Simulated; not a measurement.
**Molecular dynamics of CH$_{5}$AsN$_{2}$Si (part 1 of 2)**

System: CH$_{5}$AsN$_{2}$Si.
Method: RKS revPBE-d3bjatm/6-31G*.

The geometry comes from this level: PBE0-D4/def2-TZVP. Figures and captions count atoms from 1; the log counts them from 0 in places.

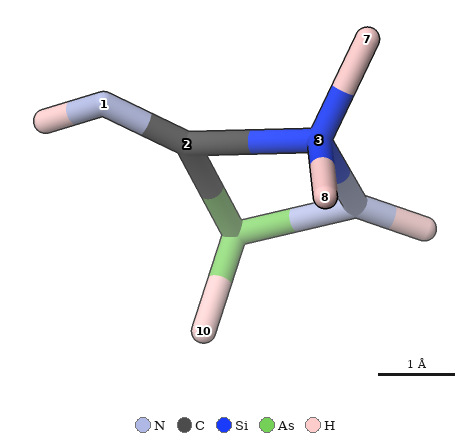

The starting structure (stick view, seen at a tilt; atoms are numbered from 1 in the order of the input).

Input
```yaml
crystal:
  periodic: [false, false, false]
  atoms:
    - {symbol: N, position_ang: [-2.053830, 0.238138, 0.854449]}
    - {symbol: C, position_ang: [-0.939187, -0.010555, 0.340168]}
    - {symbol: Si, position_ang: [0.453381, 1.059819, -0.383708]}
    - {symbol: N, position_ang: [1.161350, -0.422236, -0.885456]}
    - {symbol: As, position_ang: [0.068647, -1.720117, -0.113737]}
    - {symbol: H, position_ang: [-2.573583, -0.594946, 1.138231]}
    - {symbol: H, position_ang: [0.103509, 2.009695, -1.475843]}
    - {symbol: H, position_ang: [1.191047, 1.822606, 0.663854]}
    - {symbol: H, position_ang: [1.973255, -0.653323, -1.428088]}
    - {symbol: H, position_ang: [0.698610, -1.780182, 1.293028]}
basis:
  gaussian: {orbitals: "6-31G*"}
hamiltonian: {xc: {name: revPBE}, dispersion: d3bjatm}
md: {timestep: 1 fs, n_steps: 30, ensemble: nvt_langevin, temperature: 1500, initial_velocities: maxwell_boltzmann, friction: 0.01, seed: 336}
```

Launched with:
```bash
dft run in.yaml --threads 4 --pin off --events-out ev --progress --plain --max-ram 10444MiB
```

The program's output
```
Functional definition: revPBE
  name "revPBE"
  cite "Zhang & Yang, Phys. Rev. Lett. 80, 890 (1998) doi:10.1103/PhysRevLett.80.890"
  cite "Perdew, Burke & Ernzerhof, Phys. Rev. Lett. 77, 3865 (1996) doi:10.1103/PhysRevLett.77.3865"
  parameter kappa = 1.245
  parameter beta = 0.06672455060314922
  exchange = pbe_x(kappa = kappa, mu = beta*pi^2/3)
  correlation = pbe_c(beta = beta)
1316 factors; their error is unknown
mean field evaluation 1: about -72787.4898 eV, gradient 7.9e1 eV
mean field evaluation 2: about -72699.6262 eV, gradient 1.8e2 eV
mean field evaluation 4: about -72798.2059 eV, gradient 3.3e1 eV
mean field evaluation 8: about -72800.6563 eV, gradient 4.9e-1 eV
mean field evaluation 16: about -72800.5380 eV, gradient 1.9e-4 eV
mean field -72800.53796691 eV, -2675.3704243068 hartree, gradient 6.4e-5 eV, S^2 0.000000; 0 other end points of the search recorded, 0 dependent functions left out
the calculation of the forces begins
reference -72800.53801227 eV, -2675.3704259740 hartree; 36, 36 occupied and 73, 73 virtual orbitals, 1316 factors
md step     0: t =     0.00 fs  T =  1350.0 K  F+E_penalty+E_count = -72801.22239492 eV  E_kin = 1.745010 eV  (30 SCF iters)
these checks for a lower state are left out or cut short: starts, cluster_reference, orbital_swaps, neighbouring_geometries, increment
1316 factors; their error is unknown
mean field -72800.45609163 eV, -2675.3674154460 hartree, gradient 7.6e-6 eV, S^2 0.000000; 0 other end points of the search recorded, 0 dependent functions left out
the calculation of the forces begins
reference -72800.45613726 eV, -2675.3674171228 hartree; 36, 36 occupied and 73, 73 virtual orbitals, 1316 factors
md step     1: t =     1.00 fs  T =  1361.7 K  F+E_penalty+E_count = -72801.14041371 eV  E_kin = 1.760161 eV  (32 SCF iters, 3 dispersion substeps)
[... from here on the SCF iterations and repeated set-up lines of each step are left out, up to the last step ...]
md step     2: t =     2.00 fs  T =  1231.8 K  F+E_penalty+E_count = -72800.97387409 eV  E_kin = 1.592201 eV  (33 SCF iters, 3 dispersion substeps)
md step     3: t =     3.00 fs  T =  1131.0 K  F+E_penalty+E_count = -72800.82986359 eV  E_kin = 1.461995 eV  (33 SCF iters, 3 dispersion substeps)
md step     4: t =     4.00 fs  T =  1035.1 K  F+E_penalty+E_count = -72800.69467954 eV  E_kin = 1.337985 eV  (33 SCF iters, 3 dispersion substeps)
md step     5: t =     5.00 fs  T =   993.6 K  F+E_penalty+E_count = -72800.56064183 eV  E_kin = 1.284334 eV  (33 SCF iters, 3 dispersion substeps)
md step     6: t =     6.00 fs  T =   950.3 K  F+E_penalty+E_count = -72800.43479399 eV  E_kin = 1.228331 eV  (33 SCF iters, 3 dispersion substeps)
md step     7: t =     7.00 fs  T =   836.7 K  F+E_penalty+E_count = -72800.34432299 eV  E_kin = 1.081514 eV  (33 SCF iters, 3 dispersion substeps)
md step     8: t =     8.00 fs  T =   824.2 K  F+E_penalty+E_count = -72800.34717088 eV  E_kin = 1.065396 eV  (33 SCF iters, 3 dispersion substeps)
md step     9: t =     9.00 fs  T =   846.1 K  F+E_penalty+E_count = -72800.40905576 eV  E_kin = 1.093720 eV  (33 SCF iters, 3 dispersion substeps)
md step    10: t =    10.00 fs  T =   897.3 K  F+E_penalty+E_count = -72800.49239674 eV  E_kin = 1.159888 eV  (32 SCF iters, 3 dispersion substeps)
md step    11: t =    11.00 fs  T =   854.7 K  F+E_penalty+E_count = -72800.56093699 eV  E_kin = 1.104844 eV  (33 SCF iters, 3 dispersion substeps)
md step    12: t =    12.00 fs  T =   807.9 K  F+E_penalty+E_count = -72800.57555063 eV  E_kin = 1.044228 eV  (32 SCF iters, 3 dispersion substeps)
md step    13: t =    13.00 fs  T =   718.6 K  F+E_penalty+E_count = -72800.56591536 eV  E_kin = 0.928861 eV  (32 SCF iters, 3 dispersion substeps)
md step    14: t =    14.00 fs  T =   729.4 K  F+E_penalty+E_count = -72800.59598556 eV  E_kin = 0.942811 eV  (32 SCF iters, 3 dispersion substeps)
md step    15: t =    15.00 fs  T =   694.8 K  F+E_penalty+E_count = -72800.61269703 eV  E_kin = 0.898150 eV  (32 SCF iters, 3 dispersion substeps)
md step    16: t =    16.00 fs  T =   679.5 K  F+E_penalty+E_count = -72800.57627630 eV  E_kin = 0.878260 eV  (34 SCF iters, 3 dispersion substeps)
md step    17: t =    17.00 fs  T =   602.9 K  F+E_penalty+E_count = -72800.53108809 eV  E_kin = 0.779292 eV  (32 SCF iters, 3 dispersion substeps)
md step    18: t =    18.00 fs  T =   589.7 K  F+E_penalty+E_count = -72800.53476889 eV  E_kin = 0.762185 eV  (56 SCF iters, 3 dispersion substeps)
md step    19: t =    19.00 fs  T =   731.2 K  F+E_penalty+E_count = -72800.56143843 eV  E_kin = 0.945104 eV  (33 SCF iters, 3 dispersion substeps)
md step    20: t =    20.00 fs  T =   719.9 K  F+E_penalty+E_count = -72800.55092796 eV  E_kin = 0.930501 eV  (33 SCF iters, 3 dispersion substeps)
md step    21: t =    21.00 fs  T =   747.6 K  F+E_penalty+E_count = -72800.57602978 eV  E_kin = 0.966288 eV  (32 SCF iters, 3 dispersion substeps)
md step    22: t =    22.00 fs  T =   776.1 K  F+E_penalty+E_count = -72800.61247217 eV  E_kin = 1.003178 eV  (32 SCF iters, 3 dispersion substeps)
md step    23: t =    23.00 fs  T =   720.9 K  F+E_penalty+E_count = -72800.53976131 eV  E_kin = 0.931804 eV  (33 SCF iters, 3 dispersion substeps)
md step    24: t =    24.00 fs  T =   678.8 K  F+E_penalty+E_count = -72800.38642308 eV  E_kin = 0.877403 eV  (34 SCF iters, 3 dispersion substeps)
md step    25: t =    25.00 fs  T =   604.3 K  F+E_penalty+E_count = -72800.25259650 eV  E_kin = 0.781150 eV  (33 SCF iters, 3 dispersion substeps)
md step    26: t =    26.00 fs  T =   664.1 K  F+E_penalty+E_count = -72800.20941665 eV  E_kin = 0.858367 eV  (34 SCF iters, 3 dispersion substeps)
md step    27: t =    27.00 fs  T =   787.3 K  F+E_penalty+E_count = -72800.25220718 eV  E_kin = 1.017654 eV  (34 SCF iters, 3 dispersion substeps)
md step    28: t =    28.00 fs  T =   892.7 K  F+E_penalty+E_count = -72800.30521531 eV  E_kin = 1.153928 eV  (33 SCF iters, 3 dispersion substeps)
md step    29: t =    29.00 fs  T =   952.0 K  F+E_penalty+E_count = -72800.26095447 eV  E_kin = 1.230550 eV  (32 SCF iters, 3 dispersion substeps)
these checks for a lower state are left out or cut short: starts, cluster_reference, orbital_swaps, neighbouring_geometries, increment
1316 factors; their error is unknown
mean field evaluation 256: about -72799.4577 eV, gradient 2.1e-3 eV
mean field -72799.45769406 eV, -2675.3307250120 hartree, gradient 1.4e-5 eV, S^2 0.000000; 0 other end points of the search recorded, 0 dependent functions left out
the calculation of the forces begins
reference -72799.45773824 eV, -2675.3307266354 hartree; 36, 36 occupied and 73, 73 virtual orbitals, 1316 factors
1316 factors; their error is unknown
mean field -72799.45769406 eV, -2675.3307250120 hartree, gradient 1.1e-5 eV, S^2 0.000000; 1 other end points of the search recorded, 0 dependent functions left out
the calculation of the forces begins
reference -72799.45773824 eV, -2675.3307266354 hartree; 36, 36 occupied and 73, 73 virtual orbitals, 1316 factors
md step    30: t =    30.00 fs  T =   983.2 K  F+E_penalty+E_count = -72800.15661724 eV  E_kin = 1.270850 eV  (56 SCF iters, 3 dispersion substeps)
```

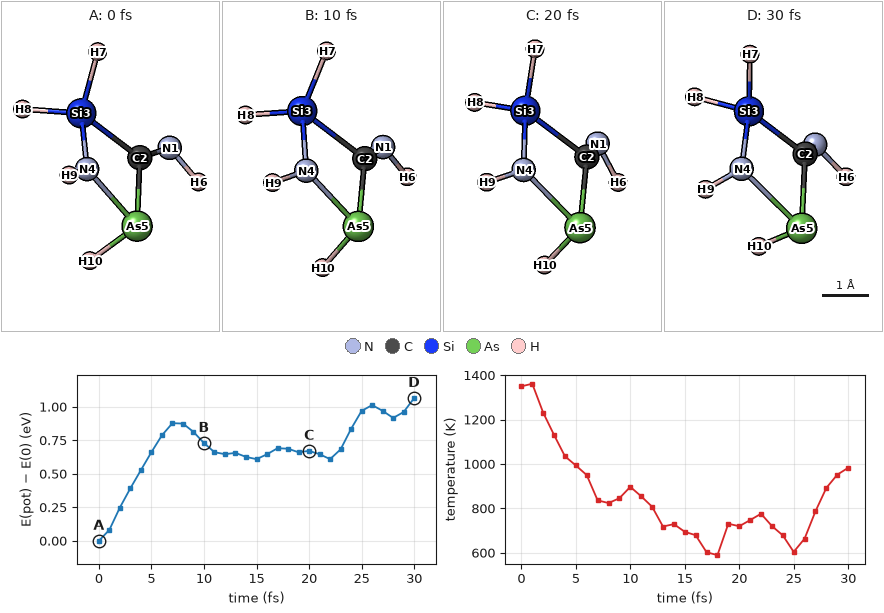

Frames of the molecular dynamics (ball-and-stick, seen at an oblique angle) above the curves, on which the letters mark them. The trajectory kept here has 31 frames over 30 fs. The temperature starts at 1350 K, ranges from 590 to 1362 K and averages 739 K over the second half. The potential energy ends 1.066 eV above its first value. After an unweighted best fit of the last frame on the first, the root-mean-square displacement is 0.35 Å, and H9 has moved furthest (0.63 Å).

```
Total energy: -72800.15666142 eV, -2675.3564115886 hartree
Atom 0 at    -1.816375     0.305133     1.161361 Å, force    -0.823867    -1.882873    -0.704223 eV/Å
Atom 1 at    -0.984531    -0.105539     0.243118 Å, force    -3.355210    -0.639551     2.483592 eV/Å
Atom 2 at     0.184997     1.037629    -0.406878 Å, force     3.453661     1.830609    -0.115924 eV/Å
Atom 3 at     1.227019    -0.313848    -0.854392 Å, force    -3.946437    -0.736604    -0.894162 eV/Å
Atom 4 at     0.115431    -1.834843    -0.136038 Å, force     0.086388     1.014147    -1.250574 eV/Å
Atom 5 at    -2.420477    -0.481592     1.623784 Å, force     1.251078     1.008841    -0.566240 eV/Å
Atom 6 at     0.134711     1.963669    -1.501236 Å, force    -0.746070     0.638533    -1.317754 eV/Å
Atom 7 at     0.699848     2.052846     0.630366 Å, force    -0.189228    -0.576695     0.120660 eV/Å
Atom 8 at     2.133126    -0.434012    -0.595974 Å, force     3.859151    -0.299754     0.869105 eV/Å
Atom 9 at     0.529311    -1.514094     1.256668 Å, force     0.410535    -0.356652     1.375519 eV/Å
Dipole moment:     0.044404    -0.359354     0.186537 e Å
```

Trajectory as extended XYZ (Å, eV, eV/Å), 31 frames, from step=0 to step=30
```
10
Properties=species:S:1:pos:R:3:forces:R:3 step=0 time_fs=0.0 energy=-72801.22240 temperature=1350.0
N    -2.0538    0.2381    0.8544   -1.0613   0.8594   0.4606
C    -0.9392   -0.0106    0.3402    0.7997  -0.1187  -0.3085
Si    0.4534    1.0598   -0.3837   -0.0908   0.5127   0.0708
N     1.1614   -0.4222   -0.8855    0.2864   0.0249  -0.2688
As    0.0686   -1.7201   -0.1137   -0.2652  -1.0499  -0.2172
H    -2.5736   -0.5949    1.1382   -0.2940  -0.4709   0.1648
H     0.1035    2.0097   -1.4758   -0.0709   0.2209  -0.2020
H     1.1910    1.8226    0.6639    0.1082   0.1899   0.2162
H     1.9733   -0.6533   -1.4281    0.4630  -0.1543  -0.3146
H     0.6986   -1.7802    1.2930    0.1250  -0.0140   0.3987
10
Properties=species:S:1:pos:R:3:forces:R:3 step=1 time_fs=1.0 energy=-72801.14041 temperature=1361.7
N    -2.0499    0.2370    0.8712    0.6963   1.6859  -0.4387
C    -0.9329   -0.0267    0.3232   -0.6362   0.2107   0.4331
Si    0.4480    1.0689   -0.3859   -0.6525  -0.3755  -0.7345
N     1.1627   -0.4243   -0.8839   -0.2329   0.2990   0.0389
As    0.0698   -1.7207   -0.1148    0.0738  -1.1610   0.4486
H    -2.5801   -0.5435    1.1939   -0.7266  -1.4526   0.4168
H     0.0616    1.9976   -1.4890    0.0293   0.2297  -0.1073
H     1.1463    1.7745    0.6559    0.6061   0.7849   0.8791
H     1.9871   -0.6624   -1.3806    1.0021  -0.2680  -0.6067
H     0.6873   -1.7951    1.3589   -0.1594   0.0470  -0.3293
10
Properties=species:S:1:pos:R:3:forces:R:3 step=2 time_fs=2.0 energy=-72800.97387 temperature=1231.8
N    -2.0449    0.2362    0.8872    1.7988   1.8173  -1.0785
C    -0.9267   -0.0436    0.3068   -1.9152   0.4946   1.1585
Si    0.4422    1.0766   -0.3871   -1.1307  -1.0531  -1.4887
N     1.1640   -0.4260   -0.8828   -0.2153   0.3921  -0.0175
As    0.0710   -1.7219   -0.1153    0.3355  -1.2819   0.9119
H    -2.6013   -0.5004    1.2550   -0.6805  -1.6888   0.4195
H     0.0207    1.9842   -1.5064    0.1537   0.2033   0.0539
H     1.1051    1.7334    0.6625    0.9897   1.2513   1.4350
H     2.0132   -0.6697   -1.3357    1.0029  -0.2296  -0.5409
H     0.6779   -1.8070    1.4203   -0.3391   0.0948  -0.8532
10
Properties=species:S:1:pos:R:3:forces:R:3 step=3 time_fs=3.0 energy=-72800.82986 temperature=1131.0
N    -2.0383    0.2370    0.9014    2.0049   1.2809  -1.2210
C    -0.9228   -0.0598    0.2914   -2.8592   0.7238   1.7633
Si    0.4355    1.0832   -0.3884   -1.3122  -1.3144  -1.7997
N     1.1647   -0.4266   -0.8810    0.5121   0.2740  -0.4062
As    0.0727   -1.7231   -0.1158    0.5054  -1.4258   1.1900
H    -2.6364   -0.4649    1.3183   -0.0612  -1.2029   0.0308
H    -0.0157    1.9744   -1.5256    0.2847   0.1434   0.2490
H     1.0762    1.7079    0.6853    1.0536   1.3868   1.5402
H     2.0530   -0.6730   -1.2945    0.3014  -0.0076  -0.1513
H     0.6651   -1.8210    1.4730   -0.4295   0.1420  -1.1952
10
Properties=species:S:1:pos:R:3:forces:R:3 step=4 time_fs=4.0 energy=-72800.69468 temperature=1035.1
N    -2.0304    0.2388    0.9154    1.7676   0.6609  -1.1096
C    -0.9228   -0.0747    0.2767   -3.4351   0.9276   2.2317
Si    0.4280    1.0891   -0.3893   -1.2003  -1.3397  -1.6237
N     1.1653   -0.4279   -0.8789    1.4695   0.1660  -0.7740
As    0.0748   -1.7246   -0.1165    0.5652  -1.6067   1.3080
H    -2.6688   -0.4367    1.3791    0.6868  -0.6240  -0.4887
H    -0.0418    1.9620   -1.5441    0.3798   0.1249   0.3882
H     1.0563    1.6985    0.7205    0.8499   1.2468   1.2083
H     2.0996   -0.6717   -1.2534   -0.6366   0.2358   0.2405
H     0.6451   -1.8451    1.5112   -0.4467   0.2084  -1.3807
10
Properties=species:S:1:pos:R:3:forces:R:3 step=5 time_fs=5.0 energy=-72800.56064 temperature=993.6
N    -2.0216    0.2417    0.9290    1.4117   0.1576  -0.9255
C    -0.9257   -0.0889    0.2631   -3.7541   1.1219   2.5906
Si    0.4195    1.0937   -0.3892   -0.9199  -1.2799  -1.1548
N     1.1670   -0.4304   -0.8782    2.1545   0.2289  -0.9148
As    0.0772   -1.7264   -0.1171    0.5481  -1.8000   1.2886
H    -2.6934   -0.4140    1.4363    1.3373  -0.1733  -0.9840
H    -0.0625    1.9470   -1.5590    0.4444   0.1459   0.4723
H     1.0402    1.6989    0.7668    0.5165   0.9630   0.6157
H     2.1420   -0.6627   -1.2127   -1.3344   0.3541   0.4435
H     0.6161   -1.8733    1.5296   -0.4041   0.2818  -1.4316
10
Properties=species:S:1:pos:R:3:forces:R:3 step=6 time_fs=6.0 energy=-72800.43479 temperature=950.3
N    -2.0111    0.2455    0.9411    0.9242  -0.2640  -0.6379
C    -0.9310   -0.1025    0.2519   -3.8177   1.3000   2.7984
Si    0.4098    1.0976   -0.3890   -0.5900  -1.1865  -0.5172
N     1.1695   -0.4327   -0.8786    2.4263   0.4495  -0.8566
As    0.0801   -1.7288   -0.1174    0.5003  -1.9578   1.1992
H    -2.7120   -0.3978    1.4903    1.8969   0.2013  -1.4523
H    -0.0830    1.9338   -1.5681    0.4865   0.1843   0.5072
H     1.0279    1.7095    0.8202    0.1439   0.6125  -0.1014
H     2.1733   -0.6428   -1.1701   -1.6408   0.3211   0.4640
H     0.5822   -1.8957    1.5337   -0.3296   0.3397  -1.4034
10
Properties=species:S:1:pos:R:3:forces:R:3 step=7 time_fs=7.0 energy=-72800.34432 temperature=836.7
N    -1.9995    0.2487    0.9512    0.4796  -0.5102  -0.3401
C    -0.9390   -0.1136    0.2423   -3.6315   1.4182   2.8473
Si    0.4000    1.1010   -0.3893   -0.3412  -1.1396   0.0305
N     1.1729   -0.4335   -0.8794    2.3423   0.7256  -0.6803
As    0.0836   -1.7320   -0.1177    0.4360  -2.0292   1.0651
H    -2.7130   -0.3880    1.5398    2.2011   0.4199  -1.7878
H    -0.0986    1.9224   -1.5747    0.5051   0.2335   0.5055
H     1.0155    1.7267    0.8698   -0.1457   0.3125  -0.7018
H     2.1924   -0.6154   -1.1261   -1.6035   0.1938   0.3766
H     0.5491   -1.9100    1.5266   -0.2421   0.3755  -1.3148
10
Properties=species:S:1:pos:R:3:forces:R:3 step=8 time_fs=8.0 energy=-72800.34717 temperature=824.2
N    -1.9881    0.2521    0.9596    0.2242  -0.5784  -0.1589
C    -0.9493   -0.1227    0.2338   -3.2804   1.5129   2.7703
Si    0.3899    1.1035   -0.3899   -0.1930  -1.1169   0.3812
N     1.1779   -0.4332   -0.8817    1.7191   1.0076  -0.3743
As    0.0865   -1.7361   -0.1180    0.3490  -2.0135   0.8349
H    -2.6915   -0.3783    1.5753    2.1785   0.4473  -1.8961
H    -0.1078    1.9176   -1.5812    0.5169   0.2516   0.5161
H     0.9959    1.7471    0.9127   -0.3259   0.0815  -1.1307
H     2.1945   -0.5884   -1.0825   -1.0571   0.0097   0.1948
H     0.5142   -1.9204    1.5077   -0.1312   0.3982  -1.1373
10
Properties=species:S:1:pos:R:3:forces:R:3 step=9 time_fs=9.0 energy=-72800.40906 temperature=846.1
N    -1.9767    0.2558    0.9670    0.1413  -0.4885  -0.1092
C    -0.9604   -0.1313    0.2281   -2.8000   1.6280   2.5766
Si    0.3794    1.1051   -0.3901   -0.1252  -1.0709   0.5589
N     1.1839   -0.4314   -0.8851    0.5852   1.2606  -0.0027
As    0.0887   -1.7405   -0.1178    0.2432  -1.9536   0.4706
H    -2.6508   -0.3653    1.5953    1.8701   0.2953  -1.7603
H    -0.1150    1.9200   -1.5880    0.5368   0.2191   0.5674
H     0.9738    1.7720    0.9472   -0.4364  -0.1107  -1.4336
H     2.1847   -0.5626   -1.0392   -0.0204  -0.1995  -0.0198
H     0.4790   -1.9358    1.4786    0.0056   0.4202  -0.8479
10
Properties=species:S:1:pos:R:3:forces:R:3 step=10 time_fs=10.0 energy=-72800.49240 temperature=897.3
N    -1.9640    0.2594    0.9733    0.2001  -0.1467  -0.2088
C    -0.9718   -0.1386    0.2258   -2.1352   1.7122   2.2122
Si    0.3683    1.1062   -0.3898   -0.1077  -1.0246   0.5736
N     1.1905   -0.4277   -0.8885   -0.5708   1.4296   0.2945
As    0.0903   -1.7450   -0.1174    0.1215  -1.8434  -0.0480
H    -2.5938   -0.3502    1.5999    1.2433  -0.0925  -1.3048
H    -0.1235    1.9258   -1.5916    0.5509   0.1728   0.6107
H     0.9506    1.8012    0.9631   -0.4833  -0.2545  -1.5778
H     2.1769   -0.5344   -1.0051    1.0062  -0.3705  -0.1429
H     0.4419   -1.9489    1.4418    0.1750   0.4176  -0.4086
```

Cost: the run behind this (10 atoms in its input) took 41 s on 4 threads of Intel Xeon Platinum 8259CL. The host was shared with other jobs. The program was a development build.
